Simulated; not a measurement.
# Geometry relaxation, with input and output: C2H9AlClN

- system: C2H9AlClN
- method: RKS PBE0-D4/def2-SVP

The input holds or restrains some coordinates. Forces given for the steps count only the free coordinates. Figures and captions count atoms from 1; the log counts them from 0 in places.

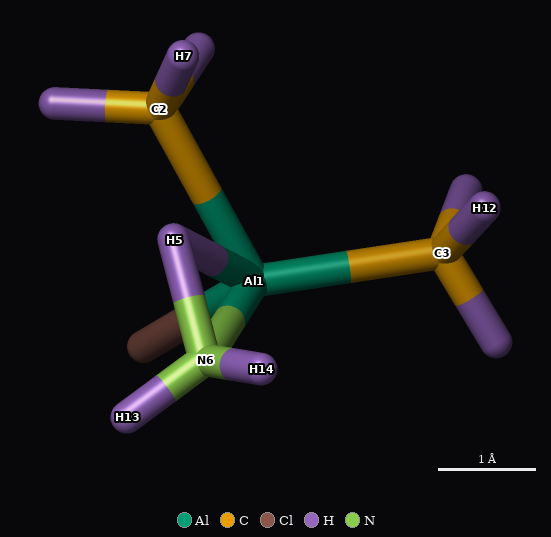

The input geometry (stick view, seen at a tilt; atoms are numbered from 1 in the order of the input). Sticks mark near contacts.

**Input**
```yaml
crystal:
  periodic: [false, false, false]
  atoms:
    - {symbol: Al, position_ang: [0.328800, -0.640000, 0.191600]}
    - {symbol: C, position_ang: [0.096500, 1.386800, 1.006700]}
    - {symbol: C, position_ang: [-1.440100, -1.425500, -0.247000]}
    - {symbol: Cl, position_ang: [1.702900, -1.599100, 1.354500]}
    - {symbol: H, position_ang: [0.732800, 0.963100, -0.299400]}
    - {symbol: N, position_ang: [1.174500, 0.237600, -1.295000]}
    - {symbol: H, position_ang: [-0.438000, 2.226700, 0.559000]}
    - {symbol: H, position_ang: [0.959400, 1.797600, 1.536200]}
    - {symbol: H, position_ang: [-0.573600, 1.026400, 1.795900]}
    - {symbol: H, position_ang: [-1.365900, -2.322600, -0.868700]}
    - {symbol: H, position_ang: [-1.990000, -1.730300, 0.648200]}
    - {symbol: H, position_ang: [-2.089300, -0.731200, -0.785400]}
    - {symbol: H, position_ang: [2.176000, 0.322200, -1.429300]}
    - {symbol: H, position_ang: [0.726200, 0.488400, -2.167400]}
basis:
  gaussian: {orbitals: def2-SVP}
hamiltonian: {xc: pbe0, dispersion: d4}
relax: {f_tol: 0.04, max_steps: 150, escape_saddle: false, constraints: [{distance: [0, 5]}, {distance: [1, 4]}, {distance: [0, 1]}, {distance: [4, 5]}]}
```

Hardware: 8 threads of Intel Xeon, 31 GiB of memory available, shared host.

Launch command:
```bash
dft run in.yaml --threads 8 --pin off --events-out ev --progress --plain --max-ram 19148MiB
```

**Log**
```
Functional definition: PBE0
  name "PBE0"
  cite "Adamo & Barone, J. Chem. Phys. 110, 6158 (1999) doi:10.1063/1.478522"
  cite "Perdew, Burke & Ernzerhof, Phys. Rev. Lett. 77, 3865 (1996) doi:10.1103/PhysRevLett.77.3865"
  parent pbe
  parameter a = 0.25
  parameter kappa = 0.804
  parameter beta = 0.06672455060314922
  exchange = (1 - a)*pbe_x(kappa = kappa, mu = beta*pi^2/3) + a*exact_x
  correlation = pbe_c(beta = beta)
1320 factors; integrals over basis functions are off by at most 2.9e-4 eV
mean field evaluation 1: about -22801.0865 eV, gradient 7.0e1 eV
mean field evaluation 2: about -22797.5875 eV, gradient 7.7e1 eV
mean field evaluation 4: about -22812.1253 eV, gradient 3.2e0 eV
mean field evaluation 8: about -22812.1629 eV, gradient 1.1e-1 eV
mean field evaluation 16: about -22812.1629 eV, gradient 1.7e-5 eV
mean field -22812.16293572 eV, -838.3315252483 hartree, gradient 1.7e-5 eV, S^2 0.000000; 0 other end points of the search recorded, 0 dependent functions left out
the calculation of the forces begins
reference -22812.16296614 eV, -838.3315263661 hartree; 29, 29 occupied and 94, 94 virtual orbitals, 1320 factors
relax step   1: F+E_penalty+E_count = -22812.41667283 eV  Δ(F+E_penalty+E_count) = +0.000e0 eV  max|allowed force component| = 1.873e0 eV/Å  Δτ_max = 0.0000 Å  (26 SCF iters, accepted)
  distance Al 0 - N 5 held at 1.922334 Å   reaction = -8.2792e-2 eV/Å
  distance C 1 - H 4 held at 1.513373 Å   reaction = +1.6869e-1 eV/Å
  distance Al 0 - C 1 held at 2.196877 Å   reaction = +4.4692e-1 eV/Å
  distance H 4 - N 5 held at 1.308690 Å   reaction = +7.4603e-1 eV/Å
these checks for a lower state are left out or cut short: starts, cluster_reference, orbital_swaps, neighbouring_geometries, increment
1320 factors; integrals over basis functions are off by at most 3.1e-4 eV
mean field -22812.33480370 eV, -838.3378412800 hartree, gradient 9.8e-6 eV, S^2 0.000000; 0 other end points of the search recorded, 0 dependent functions left out
the calculation of the forces begins
reference -22812.33483413 eV, -838.3378423982 hartree; 29, 29 occupied and 94, 94 virtual orbitals, 1320 factors
relax step   2: F+E_penalty+E_count = -22812.58699181 eV  Δ(F+E_penalty+E_count) = -1.703e-1 eV  max|allowed force component| = 2.142e-1 eV/Å  Δτ_max = 0.0901 Å  (29 SCF iters, accepted)
  distance Al 0 - N 5 held at 1.922334 Å   reaction = -2.8583e-1 eV/Å
  distance C 1 - H 4 held at 1.513373 Å   reaction = -2.6070e-2 eV/Å
  distance Al 0 - C 1 held at 2.196877 Å   reaction = +5.1140e-1 eV/Å
  distance H 4 - N 5 held at 1.308690 Å   reaction = +8.1129e-1 eV/Å
these checks for a lower state are left out or cut short: starts, cluster_reference, orbital_swaps, neighbouring_geometries, increment
1320 factors; integrals over basis functions are off by at most 3.1e-4 eV
mean field -22812.34519151 eV, -838.3382230251 hartree, gradient 8.9e-5 eV, S^2 0.000000; 0 other end points of the search recorded, 0 dependent functions left out
the calculation of the forces begins
reference -22812.34522190 eV, -838.3382241417 hartree; 29, 29 occupied and 94, 94 virtual orbitals, 1320 factors
relax step   3: F+E_penalty+E_count = -22812.59768348 eV  Δ(F+E_penalty+E_count) = -1.069e-2 eV  max|allowed force component| = 7.764e-2 eV/Å  Δτ_max = 0.0338 Å  (26 SCF iters, accepted)
  distance Al 0 - N 5 held at 1.922334 Å   reaction = -2.2167e-1 eV/Å
  distance C 1 - H 4 held at 1.513373 Å   reaction = -8.9304e-2 eV/Å
  distance Al 0 - C 1 held at 2.196877 Å   reaction = +5.5682e-1 eV/Å
  distance H 4 - N 5 held at 1.308690 Å   reaction = +8.3394e-1 eV/Å
these checks for a lower state are left out or cut short: starts, cluster_reference, orbital_swaps, neighbouring_geometries, increment
1320 factors; integrals over basis functions are off by at most 3.1e-4 eV
mean field evaluation 32: about -22812.3470 eV, gradient 8.2e-2 eV
mean field -22812.34699232 eV, -838.3382892037 hartree, gradient 8.9e-5 eV, S^2 0.000000; 0 other end points of the search recorded, 0 dependent functions left out
the calculation of the forces begins
reference -22812.34702270 eV, -838.3382903200 hartree; 29, 29 occupied and 94, 94 virtual orbitals, 1320 factors
relax step   4: F+E_penalty+E_count = -22812.59941832 eV  Δ(F+E_penalty+E_count) = -1.735e-3 eV  max|allowed force component| = 4.527e-2 eV/Å  Δτ_max = 0.0204 Å  (25 SCF iters, accepted)
  distance Al 0 - N 5 held at 1.922334 Å   reaction = -1.7156e-1 eV/Å
  distance C 1 - H 4 held at 1.513373 Å   reaction = -9.9481e-2 eV/Å
  distance Al 0 - C 1 held at 2.196877 Å   reaction = +5.4662e-1 eV/Å
  distance H 4 - N 5 held at 1.308690 Å   reaction = +8.5127e-1 eV/Å
these checks for a lower state are left out or cut short: starts, cluster_reference, orbital_swaps, neighbouring_geometries, increment
1320 factors; integrals over basis functions are off by at most 3.1e-4 eV
mean field -22812.34769335 eV, -838.3383149661 hartree, gradient 8.9e-5 eV, S^2 0.000000; 0 other end points of the search recorded, 0 dependent functions left out
the calculation of the forces begins
reference -22812.34772373 eV, -838.3383160823 hartree; 29, 29 occupied and 94, 94 virtual orbitals, 1320 factors
relax step   5: F+E_penalty+E_count = -22812.60004830 eV  Δ(F+E_penalty+E_count) = -6.300e-4 eV  max|allowed force component| = 1.905e-2 eV/Å  Δτ_max = 0.0170 Å  (26 SCF iters, accepted)
```

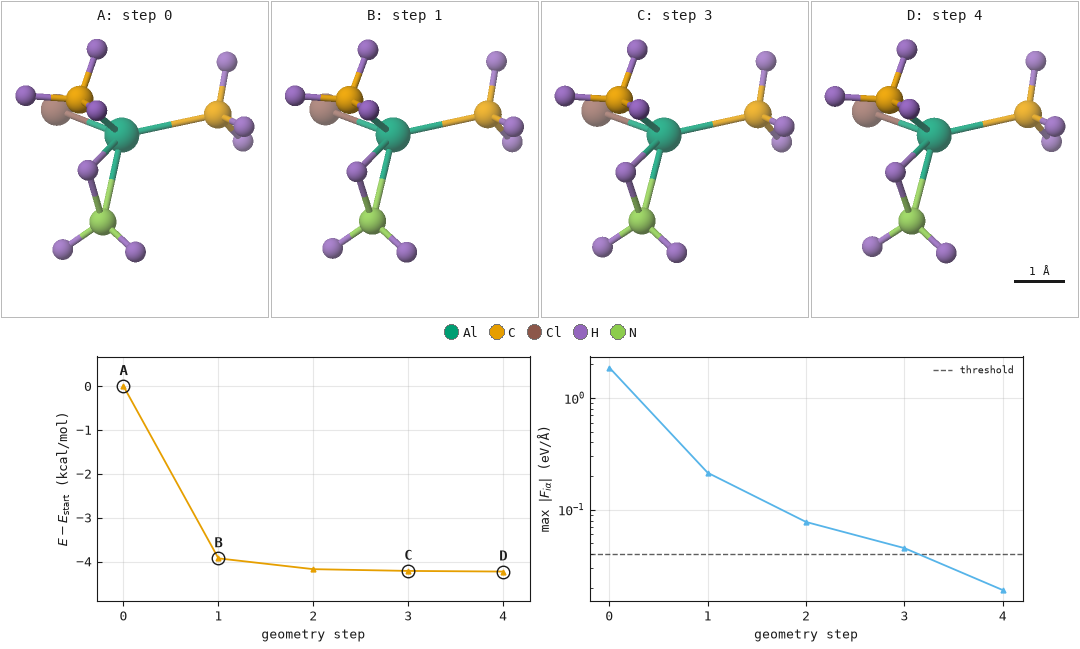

Frames of the restrained relaxation (ball-and-stick view, seen at a tilt) above the curves, on which the letters mark them (the first geometry is step 0 here and step 1 in the log).

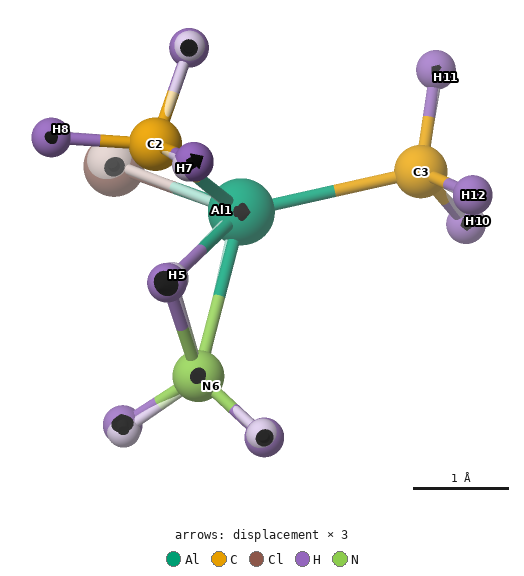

Start (faint) and end (solid) with the displacements as black arrows, magnified 3 times (ball-and-stick view, seen at a tilt). The two geometries are laid on each other by the best rigid fit. The largest move after the best rigid fit is that of H5, 0.13 Å. By element the largest moves are H 0.13 Å, Cl 0.08 Å, Al 0.06 Å, N 0.06 Å, C 0.01 Å. Among the contacts that change: Al1–H5 1.725 → 1.844 Å, Al1–Cl4 2.040 → 2.133 Å, Al1–C3 1.985 → 1.944 Å, C2–H9 1.096 → 1.108 Å. Among the angles that change: Al1–N6–H5 61.1° → 66.5°, Al1–H5–N6 77.3° → 72.9°, Al1–N6–H13 125.1° → 120.8°. After 4 geometry steps the energy has fallen by 4.23 kcal/mol. Largest force component: 1.9 eV/Å at the start, 0.019 eV/Å at the end. (Atoms are counted from 1 in the order of the input.)

```
  distance Al 0 - N 5 held at 1.922334 Å   reaction = -1.4387e-1 eV/Å
  distance C 1 - H 4 held at 1.513373 Å   reaction = -8.4750e-2 eV/Å
  distance Al 0 - C 1 held at 2.196877 Å   reaction = +5.3921e-1 eV/Å
  distance H 4 - N 5 held at 1.308690 Å   reaction = +8.8035e-1 eV/Å
1320 factors; integrals over basis functions are off by at most 3.1e-4 eV
mean field -22812.34769335 eV, -838.3383149661 hartree, gradient 8.9e-5 eV, S^2 0.000000; 1 other end points of the search recorded, 0 dependent functions left out
the calculation of the forces begins
reference -22812.34772373 eV, -838.3383160823 hartree; 29, 29 occupied and 94, 94 virtual orbitals, 1320 factors
Total energy: -22812.60007867 eV, -838.3475899554 hartree
Atom 0 at     0.276501    -0.622164     0.164010 Å, force    -0.112799     0.432886     0.315376 eV/Å
Atom 1 at     0.100654     1.400451     1.003280 Å, force     0.008620    -0.472989    -0.132209 eV/Å
Atom 2 at    -1.449309    -1.418708    -0.243733 Å, force    -0.019051     0.000364    -0.008570 eV/Å
Atom 3 at     1.725440    -1.673507     1.324175 Å, force    -0.000261     0.005007    -0.000782 eV/Å
Atom 4 at     0.754097     1.090512    -0.326098 Å, force     0.313171    -0.565223    -0.711547 eV/Å
Atom 5 at     1.168768     0.289347    -1.274175 Å, force    -0.207637     0.602273     0.530400 eV/Å
Atom 6 at    -0.498059     2.215987     0.563535 Å, force     0.005676    -0.010115    -0.002620 eV/Å
Atom 7 at     0.968488     1.832083     1.526008 Å, force    -0.003472     0.005400     0.002581 eV/Å
Atom 8 at    -0.548128     0.974351     1.794026 Å, force     0.006647    -0.003276     0.000799 eV/Å
Atom 9 at    -1.332355    -2.324303    -0.862283 Å, force    -0.000143    -0.001447     0.001478 eV/Å
Atom 10 at    -1.979448    -1.722137     0.673859 Å, force     0.001434     0.000232     0.002355 eV/Å
Atom 11 at    -2.111482    -0.726319    -0.790620 Å, force     0.008829    -0.005791     0.005077 eV/Å
Atom 12 at     2.182515     0.254156    -1.364444 Å, force    -0.008045     0.002235     0.002664 eV/Å
Atom 13 at     0.742517     0.430350    -2.187640 Å, force     0.007029     0.010444    -0.005002 eV/Å
Dipole moment:    -0.061199     0.453832    -0.614140 e Å
```

**Trajectory as extended XYZ (Å, eV, eV/Å), 5 frames, from step=1 to step=5**
```
14
Properties=species:S:1:pos:R:3:forces:R:3 step=1 energy=-22812.41667
Al    0.3288   -0.6400    0.1916   -1.9570   0.2910  -0.7144
C     0.0965    1.3868    1.0067    0.3174  -0.6881  -0.3043
C    -1.4401   -1.4255   -0.2470    0.5810   0.1703   0.2034
Cl    1.7029   -1.5991    1.3545    1.1123  -0.7682   0.9071
H     0.7328    0.9631   -0.2994    0.4337   0.6103  -0.7797
N     1.1745    0.2376   -1.2950   -0.1951   0.5033   0.7164
H    -0.4380    2.2267    0.5590   -0.2071   0.1926  -0.3176
H     0.9594    1.7976    1.5362    0.3389   0.0689   0.1009
H    -0.5736    1.0264    1.7959   -0.2405  -0.2706   0.1761
H    -1.3659   -2.3226   -0.8687    0.1630  -0.2504  -0.1912
H    -1.9900   -1.7303    0.6482   -0.0947  -0.0351   0.3236
H    -2.0893   -0.7312   -0.7854   -0.1516   0.3225  -0.1749
H     2.1760    0.3222   -1.4293    0.2054  -0.0768   0.1890
H     0.7262    0.4884   -2.1674   -0.3058  -0.0699  -0.1344
14
Properties=species:S:1:pos:R:3:forces:R:3 step=2 energy=-22812.58699
Al    0.2999   -0.6380    0.1825   -0.3335   0.2750   0.2304
C     0.1030    1.3898    1.0044    0.0620  -0.5877  -0.1587
C    -1.4469   -1.4143   -0.2452    0.2142   0.0311   0.0883
Cl    1.7448   -1.6478    1.3805   -0.0152  -0.0109  -0.0322
H     0.7367    1.0488   -0.3269    0.3903  -0.3256  -0.6371
N     1.1656    0.2608   -1.2797   -0.1929   0.7041   0.3453
H    -0.4734    2.2083    0.5474   -0.0759   0.0372  -0.0182
H     0.9656    1.8171    1.5373    0.0274  -0.0121   0.0090
H    -0.5624    0.9639    1.7815   -0.0034   0.0428  -0.0119
H    -1.3485   -2.3125   -0.8748    0.0259  -0.0426  -0.0259
H    -1.9909   -1.7175    0.6626   -0.0135  -0.0079   0.0482
H    -2.0893   -0.7027   -0.7864   -0.0252   0.0634  -0.0334
H     2.1759    0.2997   -1.4050   -0.0120  -0.0624   0.1205
H     0.7201    0.4446   -2.1782   -0.0480  -0.1044   0.0758
14
Properties=species:S:1:pos:R:3:forces:R:3 step=3 energy=-22812.59768
Al    0.2853   -0.6309    0.1745   -0.1098   0.4275   0.3077
C     0.1017    1.3956    1.0026    0.0119  -0.5073  -0.1330
C    -1.4450   -1.4180   -0.2430    0.0288   0.0117   0.0068
Cl    1.7326   -1.6599    1.3562   -0.0109  -0.0015  -0.0174
H     0.7459    1.0811   -0.3303    0.3132  -0.5596  -0.6755
N     1.1647    0.2769   -1.2739   -0.1800   0.6732   0.3567
H    -0.4838    2.2174    0.5577   -0.0053  -0.0011   0.0070
H     0.9693    1.8154    1.5351   -0.0142   0.0076   0.0067
H    -0.5610    0.9676    1.7814    0.0140   0.0284  -0.0034
H    -1.3375   -2.3154   -0.8752   -0.0026   0.0040   0.0080
H    -1.9837   -1.7251    0.6685    0.0056   0.0019  -0.0078
H    -2.0912   -0.7053   -0.7827   -0.0127  -0.0156  -0.0003
H     2.1776    0.2802   -1.3881   -0.0425  -0.0410   0.0698
H     0.7250    0.4205   -2.1829    0.0045  -0.0282   0.0746
14
Properties=species:S:1:pos:R:3:forces:R:3 step=4 energy=-22812.59942
Al    0.2796   -0.6255    0.1692   -0.0778   0.4337   0.3258
C     0.1028    1.3988    1.0042   -0.0106  -0.4769  -0.1313
C    -1.4458   -1.4189   -0.2446   -0.0230   0.0107  -0.0086
Cl    1.7279   -1.6669    1.3396   -0.0070   0.0019  -0.0100
H     0.7485    1.0878   -0.3287    0.3303  -0.5678  -0.6924
N     1.1658    0.2844   -1.2737   -0.2038   0.6235   0.4458
H    -0.4897    2.2170    0.5612    0.0045  -0.0016   0.0022
H     0.9687    1.8259    1.5340   -0.0027   0.0007  -0.0079
H    -0.5545    0.9747    1.7893    0.0068   0.0005  -0.0022
H    -1.3334   -2.3190   -0.8719    0.0009   0.0028   0.0067
H    -1.9793   -1.7262    0.6698    0.0015  -0.0009  -0.0030
H    -2.1015   -0.7158   -0.7862    0.0024  -0.0179   0.0066
H     2.1792    0.2631   -1.3770   -0.0296  -0.0084   0.0383
H     0.7318    0.4205   -2.1854    0.0081  -0.0002   0.0300
14
Properties=species:S:1:pos:R:3:forces:R:3 step=5 energy=-22812.60005
Al    0.2765   -0.6222    0.1640   -0.1128   0.4329   0.3154
C     0.1007    1.4005    1.0033    0.0086  -0.4730  -0.1322
C    -1.4493   -1.4187   -0.2437   -0.0191   0.0004  -0.0086
Cl    1.7254   -1.6735    1.3242   -0.0003   0.0050  -0.0008
H     0.7541    1.0905   -0.3261    0.3132  -0.5652  -0.7115
N     1.1688    0.2893   -1.2742   -0.2076   0.6023   0.5304
H    -0.4981    2.2160    0.5635    0.0057  -0.0101  -0.0026
H     0.9685    1.8321    1.5260   -0.0035   0.0054   0.0026
H    -0.5481    0.9744    1.7940    0.0066  -0.0033   0.0008
H    -1.3324   -2.3243   -0.8623   -0.0001  -0.0014   0.0015
H    -1.9794   -1.7221    0.6739    0.0014   0.0002   0.0024
H    -2.1115   -0.7263   -0.7906    0.0088  -0.0058   0.0051
H     2.1825    0.2542   -1.3644   -0.0080   0.0022   0.0027
H     0.7425    0.4304   -2.1876    0.0070   0.0104  -0.0050
```

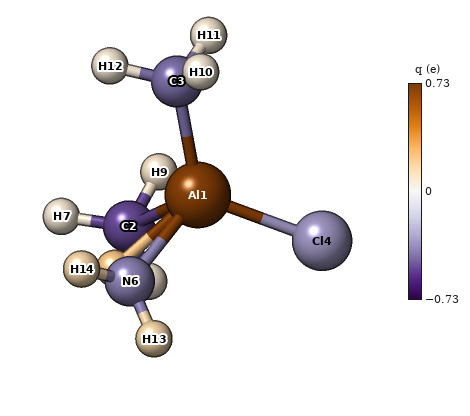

Mulliken charges, as the colour of each atom (ball-and-stick view, seen at an oblique angle; atoms are numbered from 1 in the order of the input). By element: Al +0.70, C −0.51 to −0.44, Cl −0.33, H +0.06 to +0.22 and N −0.39 e.

**Results in brief**

- outcome: converged under the restraints of the input
- total energy: −22812.6001 eV
- mean-field energy: −22812.3477 eV
- dispersion energy: −0.2524 eV
- SCF solution under orbital rotations: stable
- largest force (length of the vector) at the end, held atoms and coordinates included: 0.961 eV/Å
- dipole moment: 3.68 D
- wall time: 5.5 s (CPU time 33 s)
- peak memory: 0.34 GiB
